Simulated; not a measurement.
Single-point calculation, with input and output: CuB₆

- system: CuB₆, multiplicity 2
- method: UKS PBE0-D4/def2-TZVPD

The geometry comes from this level: PBE-D4/def2-SVPD.

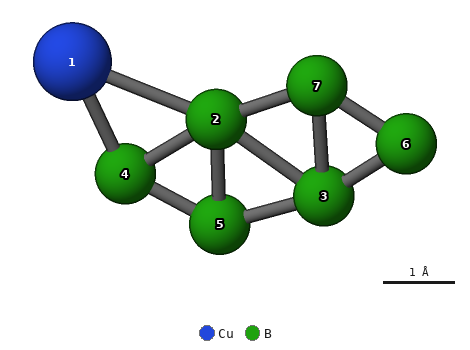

**Figure 1.** The structure (ball-and-stick view, seen at a tilt; atoms are numbered from 1 in the order of the input). Sticks mark near contacts.

Input:
```yaml
crystal:
  periodic: [false, false, false]
  atoms:
    - {symbol: Cu, position_ang: [-2.637874, 0.282417, 0.170313]}
    - {symbol: B, position_ang: [-0.432532, 0.234182, 0.038639]}
    - {symbol: B, position_ang: [1.369264, -0.320583, -0.098159]}
    - {symbol: B, position_ang: [-1.408508, -1.148152, 0.026342]}
    - {symbol: B, position_ang: [0.096183, -1.375665, -0.072922]}
    - {symbol: B, position_ang: [2.243520, 0.976794, -0.082286]}
    - {symbol: B, position_ang: [0.769946, 1.351007, 0.018074]}
basis:
  gaussian: {orbitals: def2-TZVPD}
magnetization: {spin_polarized: true, initial_magnetization: 1}
hamiltonian: {xc: pbe0, dispersion: d4}
scf: {omitted_lower_state_checks: [starts]}
output: {orbitals: {seedname: orbitals}}
```

Run as:
```bash
dft run in.yaml --threads 4 --pin off --events-out ev --progress --plain --max-ram 4787MiB
```

Log:
```
Functional definition: PBE0
  name "PBE0"
  cite "Adamo & Barone, J. Chem. Phys. 110, 6158 (1999) doi:10.1063/1.478522"
  cite "Perdew, Burke & Ernzerhof, Phys. Rev. Lett. 77, 3865 (1996) doi:10.1103/PhysRevLett.77.3865"
  parent pbe
  parameter a = 0.25
  parameter kappa = 0.804
  parameter beta = 0.06672455060314922
  exchange = (1 - a)*pbe_x(kappa = kappa, mu = beta*pi^2/3) + a*exact_x
  correlation = pbe_c(beta = beta)
these checks for a lower state are left out or cut short: starts
1538 factors; their error is unknown
mean field evaluation 1: about -48669.5728 eV, gradient 4.6e1 eV
mean field evaluation 2: about -48641.9145 eV, gradient 9.5e1 eV
mean field evaluation 4: about -48676.8721 eV, gradient 2.2e1 eV
mean field evaluation 8: about -48680.0490 eV, gradient 5.8e-1 eV
mean field evaluation 16: about -48680.0531 eV, gradient 1.8e-1 eV
mean field -48680.26272763 eV, -1788.9666585732 hartree, gradient 2.4e-5 eV, S^2 1.218692; 0 other end points of the search recorded, 0 dependent functions left out
reference -48680.26276453 eV, -1788.9666599294 hartree; 30, 29 occupied and 240, 241 virtual orbitals, 1538 factors
Total energy: -48680.47986506 eV, -1788.9746382264 hartree
Checks for a lower state left out: starts
```

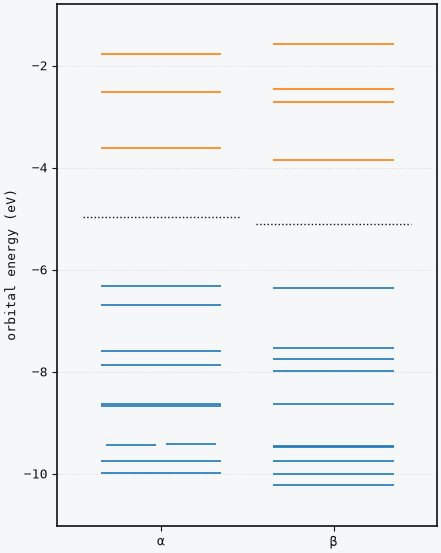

**Figure 2.** Orbital energies near the frontier for α and β spins; the dotted line parts filled from empty levels, and levels within 0.02 eV of each other stand side by side. α: highest filled −6.32 eV, lowest empty −3.62 eV, 2.70 eV apart; β: highest filled −6.35 eV, lowest empty −3.84 eV, 2.51 eV apart.

Results in brief:

```csv
quantity,value
outcome,converged
total energy,−48680.4799 eV
mean-field energy,−48680.2628 eV
dispersion energy,−0.2171 eV
⟨S²⟩,1.219
SCF solution under orbital rotations,stable
HOMO (either spin),−6.32 eV
LUMO (either spin),−3.84 eV
hardware,"4 threads of Intel Xeon @ 2.50GHz, 31 GiB of memory available, shared host"
wall time,47 s (CPU time 2.9 min)
peak memory,1.5 GiB
```

⟨S²⟩ is 1.22 against 0.75 for a pure state: the solution is spin-contaminated.
